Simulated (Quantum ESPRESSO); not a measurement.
# X-ray absorption near the Al K edge of ScAl with and without a core hole

ScAl, cubic, space group Pm3̄m (No. 221), with a = 3.370 Å. Nearest to the absorbing atom are eight Sc at 2.92 Å and six Al at 3.37 Å. Quantum ESPRESSO's XSpectra gave the spectrum, with LDA and dipole transitions into the empty bands. The lines are broadened by a Lorentzian of 0.4 eV half width that widens to 1.75 eV at 25 eV.

Both curves are for the same site and scaled to the same mean over the first 16 eV, so a change of the whole doesn't show. Each counts energy from its own Fermi level.

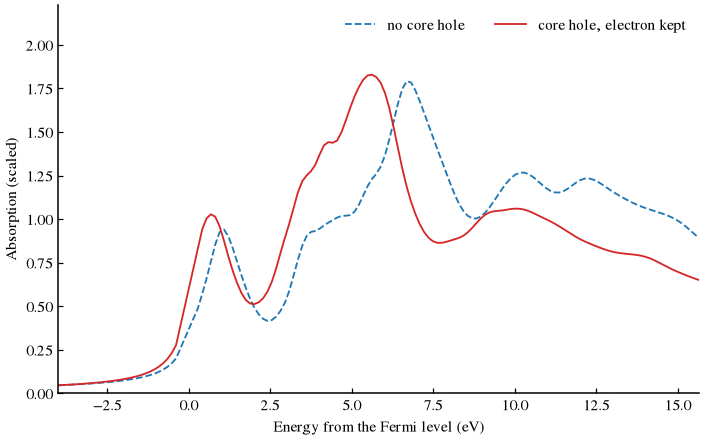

With the hole, the first 6 eV of the scaled curve hold 38 % more weight than without it. Point by point the curves differ by up to 39 % of the greatest height. One expects this: the hole pulls the empty states of its own atom down. A strong maximum moves from 6.7 to 5.6 eV. With holes 5.8 Å apart the shape may not be converged with the size of the cell. Whether ScAl takes this structure at room conditions isn't tested here.

Unless a measurement is named, the values are calculated.

What the underlying runs cost (LDA, ScAl, cutoff 50 Ry), all on 4 MPI ranks of AMD EPYC 7R32 (Zen 2), shared host:

| program | run | atoms | k-mesh | core hole | wall time |
| --- | --- | --- | --- | --- | --- |
| Quantum ESPRESSO's pw.x | SCF | 2 | 8×8×8 | – | 5.3 s |
| Quantum ESPRESSO's xspectra.x | absorption spectrum | 2 | 9×9×9 | – | 28 s |
| Quantum ESPRESSO's pw.x | SCF | 8 | 5×5×5 | XCH | 34 s |
| Quantum ESPRESSO's xspectra.x | absorption spectrum | 8 | 6×6×6 | XCH | 1.7 min |

Each time is that of one step. Some steps read the files of earlier runs, which need not all be listed here.

[This study's Quantum ESPRESSO runs used version 7.5.]
